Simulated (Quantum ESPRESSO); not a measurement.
# Band structure of Mg₂Ge

Mg₂Ge, cubic, space group Fm3̄m (No. 225), a = 6.378 Å. These bands were calculated in Quantum ESPRESSO with the PBE functional (a plane-wave cutoff of 1578 eV). Dots are the computed points. Zero is the top of the valence band.

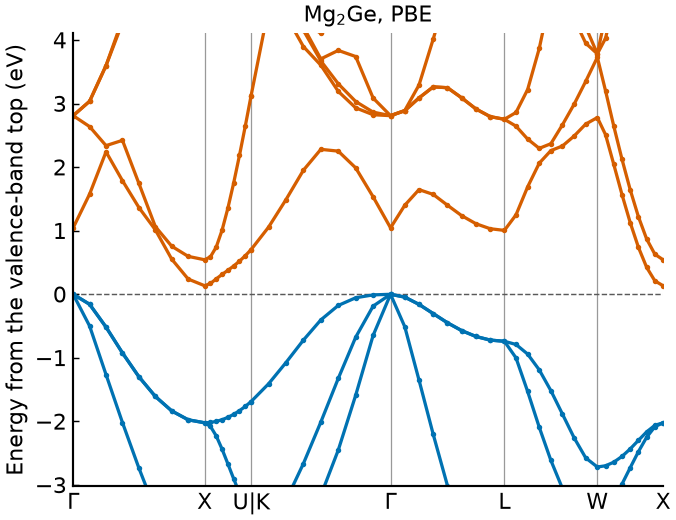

Along this path the valence-band top lies at Γ and the conduction-band bottom at X. The gap between them is 0.13 eV and indirect; the smallest vertical gap is 1.05 eV, at Γ. Gaps from PBE tend to fall short of measured ones, often by a third or more. The run leaves out spin–orbit coupling, which splits some of these bands by up to a few tenths of an eV.

| point | highest filled (eV) | lowest empty (eV) | difference (eV) |
| --- | --- | --- | --- |
| Γ | 0.00 | 1.05 | 1.05 |
| X | −2.02 | 0.13 | 2.16 |
| U | −1.69 | 0.70 | 2.39 |
| K | −1.69 | 0.70 | 2.39 |
| L | −0.74 | 1.01 | 1.74 |
| W | −2.72 | 2.78 | 5.50 |

Wall times in the study that this comes from, which may hold more runs than are used here (Quantum ESPRESSO's pw.x, PBE, Mg2Ge, 3 atoms, cutoff 116 Ry), all on 4 MPI ranks of Arm Neoverse V2, shared host:

| run | k-mesh | wall time |
| --- | --- | --- |
| SCF | 6×6×6 | 13 s |
| bands at fixed density | – | 9.2 s |

Each time is that of one step. Some steps read the files of earlier runs, which need not all be listed here.

[This study's Quantum ESPRESSO runs used version 7.5.]
